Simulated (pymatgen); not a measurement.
# BaZnCO₃F₂ seen with X-rays and with neutrons

BaZnCO₃F₂ (space group P6₃/m, No. 176), a = 4.852 Å and c = 9.854 Å. Both patterns were computed from this one structure by kinematic theory, for Cu Kα₁ radiation (1.5406 Å) and neutrons of 1.1545 Å (nuclear scattering alone). The axis d doesn’t depend on the wavelength, so lines of the same planes stand at the same place.

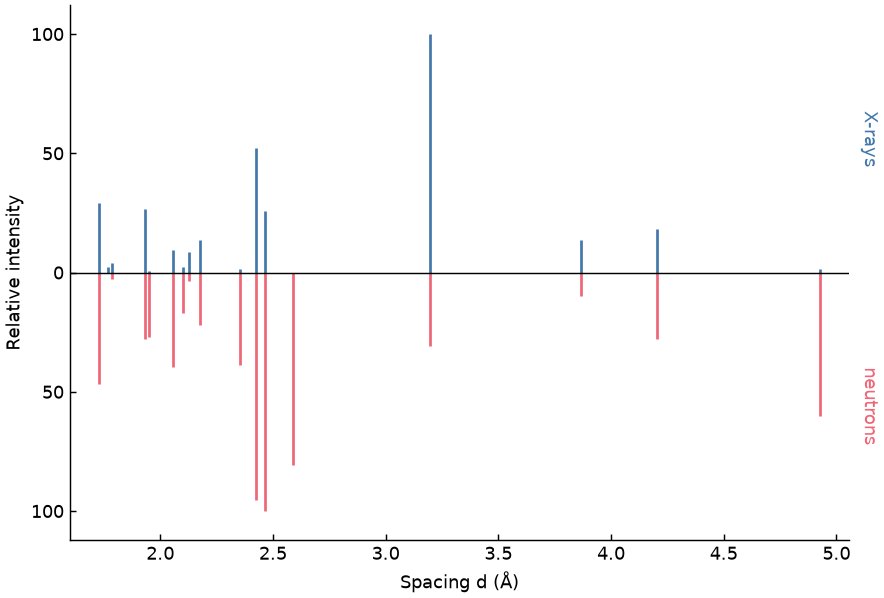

In the range that both cover, (102) (d = 3.197 Å) is the strongest line with X-rays and (004) (d = 2.463 Å) with neutrons. (004) goes from 26 % with X-rays to 100 % with neutrons. (102) goes from 100 % with X-rays to 31 % with neutrons. X-rays scatter from electrons, so Ba with 56 of them outweighs C with 6, and the atoms' scattering falls off towards small d. Neutrons scatter from nuclei, without such a fall-off, and with scattering lengths that have nothing to do with the number of electrons: 5.1 fm for Ba, 5.7 fm for Zn, 5.7 fm for F, 5.8 fm for O and 6.6 fm for C. Both patterns are scaled to their strongest line in the range shown; lines under about 0.5 % are missing.

Run times and hardware (pymatgen, BaZnCO3F2), all on 1 thread of Arm Neoverse N1, shared host:

| run | wall time |
| --- | --- |
| X-ray powder pattern | 2 s |
| neutron powder pattern | 2 s |
